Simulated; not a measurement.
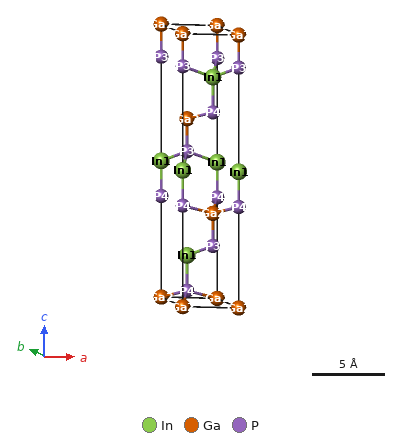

*The input geometry (ball-and-stick view of the cell 3 times as large as that of the calculation, set on its symmetry axes, seen slightly off an axis; atoms are numbered from 1 in the order of the input). An atom can appear more than once, as a periodic image.*

# Run report: InGaP2, field-gradient calculation

The run: field-gradient calculation of InGaP2 (R3m, 4 atoms in the cell). Method and program: DFT LDA, scalar-relativistic, plane waves, PAW, no spin polarisation.

The structure derives from a Materials Project entry. It belongs to a series of runs on one base structure; here: field gradients and polarisation. Figures and captions count atoms from 1; the log counts them from 0 in places.

**The input**
```yaml
crystal:
  lattice:
    - [1.9819172988, 1.144260486, 6.5048937138]
    - [-1.9819172988, 1.144260486, 6.5048937138]
    - [0.0, -2.288520972, 6.5048937138]
  atoms:
    - { symbol: In, position: [0.5007696819, 0.5007696819, 0.5007696819] }
    - { symbol: Ga, position: [2.11305e-05, 2.11305e-05, 2.11305e-05] }
    - { symbol: P, position: [0.1193121186, 0.1193121186, 0.1193121186] }
    - { symbol: P, position: [0.629896069, 0.629896069, 0.629896069] }
basis:
  ecutwfc: 420
kpoints:
  mp_grid: { grid: [12, 12, 12] }
hamiltonian:
  xc: lda
scf:
  occupations: { method: fixed }
output:
  forces: true
  stress: true
  eigenvalues: true
  efg: {}
  polarization: {}
checkpoint:
  read: start.run
  write: ck
  compress: false
  write_wavefunctions: false
  write_every: 100000
```

Hardware: 2 threads of Intel Xeon (Granite Rapids), 192 GiB of memory available, shared host.

Launch command:
```bash
dft run input.yaml --threads 2 --pin off --max-ram 6144MiB --backend cpu --events-out ev --progress --plain --runs-dir out
```

**Log**
```
basis.fft_grid_basis auto: the FFT boxes are laid along the combinations [[1, 0, -1], [0, 1, -1], [0, 0, 1]] of the cell's own vectors, 3.964, 3.964 and 6.896 Å long. The dense box has 27×27×48 points. Along the cell's own vectors, as sized, it would have 48×48×48, 3.16 times as many. Of the 6 symmetry operations that the crystal satisfies within crystal.symmetry.tolerance (time reversal apart; of a slab, those that keep its plane) the dense box along the cell's own vectors carries 6, and the one as laid loses 4 of those. basis.fft_grid_basis: typed keeps the cell's own vectors: state it where this run's energies or levels are differenced outside the engine with another run's, or held beside a run that keeps those vectors.
In: output.efg is read without spin–orbit coupling, which moves field gradients at and beside such atoms by some per cent and up to a factor of two; PAW files take it under magnetization.noncollinear and magnetization.spin_orbit
Engine: dft, x86_64-unknown-linux-gnu
Pseudopotentials: kind: paw
Pseudopotential: In, paw, valence charge 13, recommended cutoff 420 eV (normal), In.paw
Pseudopotential: Ga, paw, valence charge 13, recommended cutoff 420 eV (normal), Ga.paw
Pseudopotential: P, paw, valence charge 5, recommended cutoff 420 eV (normal), P.paw
Functional definition: SPW92
  exchange = slater_x
  correlation = pw_c
Crystal: 4 atoms, lattice volume = 88.512 Å³
Basis set: ecut = 420 eV, 1737 PW (Γ), FFT grids on a1−a3, a2−a3, a3
Bands: 22, of which v1, the nominal top of the filled ones, is band 18 counted from 1 (17 counted from 0)
Symmetry: 6 space group operations
Space group: R3m (ITA 160), of the structure as read, at distance tolerance 4.5e-5 Å
k-points: 189 of 1728 (time reversal used)
Non-local potential: In, projectors of the file, l = 0: 2, l = 1: 2, l = 2: 2, l = 3: 2
Non-local potential: Ga, projectors of the file, l = 0: 2, l = 1: 2, l = 2: 3, l = 3: 1
Non-local potential: P, projectors of the file, l = 0: 2, l = 1: 2, l = 2: 2
PAW form: soft (Blöchl's): semilocal exchange-correlation on the pseudo side does not see the compensation charge
PAW frozen core: In, regenerated for the run's functional, and the local potential with it (the file was generated under x = pbe(κ = 0.804, μ = 0.2195149727645171), c = pbe(β = 0.06672455060314922))
PAW frozen core: Ga, regenerated for the run's functional, and the local potential with it (the file was generated under x = pbe(κ = 0.804, μ = 0.2195149727645171), c = pbe(β = 0.06672455060314922))
PAW frozen core: P, regenerated for the run's functional, and the local potential with it (the file was generated under x = pbe(κ = 0.804, μ = 0.2195149727645171), c = pbe(β = 0.06672455060314922))
PAW one-centre angular grid: In, 590 points (default); XC on 64 Gauss nodes
PAW one-centre angular grid: Ga, 590 points (default); XC on 64 Gauss nodes
PAW one-centre angular grid: P, 110 points (default); XC on 64 Gauss nodes
Initial density: read from a saved state, or passed on in memory by an earlier SCF of this step, an earlier step, the calling program or the single point that the run made first
Initial wavefunctions: pseudopotential atomic-orbital guess
Functional: x = slater, c = lda
iter 1 solved again at ethr=3.01e-7 eV; its pass at ethr=3.10e-3 eV (dr2=1.08e-4 eV) is discarded
SCF iter   1: F=—  HF=-10617.173368 eV  |F-HF|=—  |Δ(HF+E_count)|=         —  Δρ=6.65e-7  dr2=4.23e-10  ethr=3.01e-7  ⟨swp⟩=3.8  Hψ=31131  notcnv=0  defer=378
eigensolver tolerance schedule: the retry pair's looser diagonalisation over-reported the residual by 256166.66 of it (diagonalisation noise at an unbounded share of the residual, at the tolerance the schedule requests for it); recorded, not acted on — ethr = c·dr2/N_el stays at c = 1.0e-1
preconditioner: auto → Resta (q_TF=auto, 2.348 Å⁻¹)  ε∞=4.0  [insulator: Δε(μ)=0.678 eV  Ē_g=13.589 eV  n_scr=22 (ndim 8)  ℏωp=23.7 eV  f_vac=0.005  ε∞_Penn≈4.0]
SCF iter   2: F=—  HF=-10617.173366 eV  |F-HF|=—  |Δ(HF+E_count)|=   2.01e-6  Δρ=3.79e-7  dr2=1.77e-10  ethr=1.17e-12  ⟨swp⟩=11.5  Hψ=26206  notcnv=0
SCF iter   3: F=-10617.173366 eV  HF=-10617.173366 eV  |F-HF|=5.28e-11  |Δ(HF+E_count)|=  5.82e-11  Δρ=2.20e-7  dr2=5.51e-11  ethr=1.00e-12  ⟨swp⟩=1.4  Hψ=9360  notcnv=0
SCF 1 converged in 3 iterations: F = -10617.173366 eV  dr2 = 5.51e-11
  greatest PAW one-centre occupation: 0.994 electrons in one spin orbital (limit 2), on the Ga atom at site 1 (counted from 0), in its partial waves of l = 2
NSCF: frozen V_eff on 191 k-points
SCF converged after 3 iterations
Free energy (F): -10617.173366 eV
Harris-Foulkes:  -10617.173366 eV  (|F-HF|=5.28e-11)
Internal energy: -10617.173366 eV  (E = F + TS)
E sigma→0 (E₀):  -10617.173366 eV
Fermi energy:    7.240169 eV
--- Per-component energies (eV) ---
  E_band       = -111.954311
  E_kinetic    = 502.505910
  E_local      = -3592.165084  (includes V_loc(G=0)·N_el)
  E_nonlocal   = 868.005961
  E_hartree    = 1563.729080
  E_xc         = -405.066383
  E_vxc        = -281.976456  (∫ρ·V_xc dr)
  E_paw        = -7009.575001  (= ΣΔE_a)
  E_vpaw       = -735.782461  (= ΣTr[D̂ρ^β])
  E_aug_tail   = -0.000092  (compensation charges beyond the density's cutoff)
  E_ewald      = -2546.855476
  E_core_change = 2.247719  (= ΣΔE_core)
  E_smearing   = -0.000000  (= −TS)
  E_closure    = 0.000000  (closes the sum)
  Σ components = -10617.173366   (vs F -10617.173366, Δ=0.00e0)
--- Forces (eV/Å), atoms counted from 1 ---
  atom   1  In     0.00000000    -0.00000000    -0.00049051
  atom   2  Ga     0.00000000    -0.00000000     0.00067631
  atom   3  P      0.00000000     0.00000000    -0.00096944
  atom   4  P     -0.00000000    -0.00000000     0.00078250
  max |Σ_I F_I| component: 1.14e-6 eV/Å
--- Stress (GPa, compression-positive) ---
       -0.002425       0.000000       0.000000
        0.000000      -0.002425      -0.000000
        0.000000      -0.000000       0.000766
  P = ⅓ Tr σ = -0.0014 GPa (-0.014 kbar)
--- PAW observables at the nuclei: V_zz in 10²¹ V/m², potentials from the cell's mean, atoms counted from 1 ---
  atom   1  In V_zz =    +0.755616   η = 0.0000   by run symmetry: allowed
            electrostatic potential = -7936.372379 V   contact ρ = none
  atom   2  Ga V_zz =    -1.356407   η = 0.0000   by run symmetry: allowed
            electrostatic potential = -4130.703683 V   contact ρ = none
  atom   3  P  V_zz =    +1.339109   η = 0.0000   by run symmetry: allowed
            electrostatic potential = -1495.707278 V   contact ρ = none
  atom   4  P  V_zz =    -0.889554   η = 0.0000   by run symmetry: allowed
            electrostatic potential = -1495.137548 V   contact ρ = none
--- Band table (eV; the first three rows and the last of 189) ---
  k-point 0: bands = ["-7.7385", "-7.6701", "-7.6701", "-7.5984", "-7.5984", "-7.1313", "-7.0504", "-7.0504", "-6.8809", "-6.8809", "-5.0820", "-3.0634", "0.6771", "5.9308", "5.9308", "7.0053", "7.2402", "7.2402", "7.9178", "8.8772", "10.9033", "10.9033"]
  k-point 1: bands = ["-7.7376", "-7.6728", "-7.6680", "-7.5994", "-7.5982", "-7.1322", "-7.0541", "-7.0447", "-6.8845", "-6.8802", "-5.0004", "-3.0089", "0.7308", "5.3166", "5.8330", "6.4636", "6.9340", "7.0654", "8.5645", "9.3382", "10.7754", "11.1478"]
  k-point 2: bands = ["-7.7357", "-7.6794", "-7.6622", "-7.6021", "-7.5973", "-7.1433", "-7.0549", "-7.0298", "-6.8936", "-6.8776", "-4.7613", "-2.8544", "0.8687", "4.2889", "5.2948", "5.5935", "6.5849", "6.6605", "9.2589", "9.9522", "10.6001", "11.4947"]
  k-point 188: bands = ["-7.7362", "-7.6693", "-7.6693", "-7.5977", "-7.5977", "-7.1400", "-7.0518", "-7.0518", "-6.8814", "-6.8814", "-4.4818", "-4.1466", "3.1491", "3.4349", "6.1515", "6.1515", "6.8273", "6.8273", "8.3795", "9.6043", "11.4040", "11.4040"]
--- Formal polarisation (Berry phase): one branch of a lattice of values; only differences between neighbouring runs are physical ---
  axis  mesh            electronic          ionic      p = total  spread (rad)  least overlap  resolved gap  δp at fixed H ≤   (phases in cycles; p mod 1; gap in eV; gap and δp judge the states as solved, not the mesh's step, its correction or the SCF's stop)
  b1    12×12×12        0.99874337    10.25632150    11.25506487      0.318528         0.8468        0.6776           1.2e-5
  b2    12×12×12        0.99874337    10.25632150    11.25506487      0.318528         0.8468        0.6776           1.2e-5
  b3    12×12×12        0.99874337    10.25632150    11.25506487      0.318528         0.8468        0.6776           1.2e-5
  quantum along a1:   0.07790724 e/Å² =   124.821156 µC/cm²
  quantum along a2:   0.07790724 e/Å² =   124.821156 µC/cm²
  quantum along a3:   0.07790724 e/Å² =   124.821156 µC/cm²
  P = (  0.00000000,   0.00000000,   2.48146171) e/Å² = (    0.000000,     0.000000,  3975.739963) µC/cm²  (mod the quanta)
```

**Summary**

```tsv
quantity	value
outcome	converged
space group (tolerance 0.01 Å)	R3m (160)
electrons treated	36
free energy	−10617.1734 eV
Fermi energy	7.240 eV
gap on the k-point mesh	0.68 eV
pressure	0.00 GPa
field gradient V_zz (10²¹ V/m²)	In 0.76, Ga −1.36, P 1.34, P −0.89
largest force (length of the vector)	0.001 eV/Å
wall time	28 s (CPU time 53 s)
peak memory	1.5 GiB
```

**Notes**

The program warns: the field gradients leave out spin–orbit coupling.
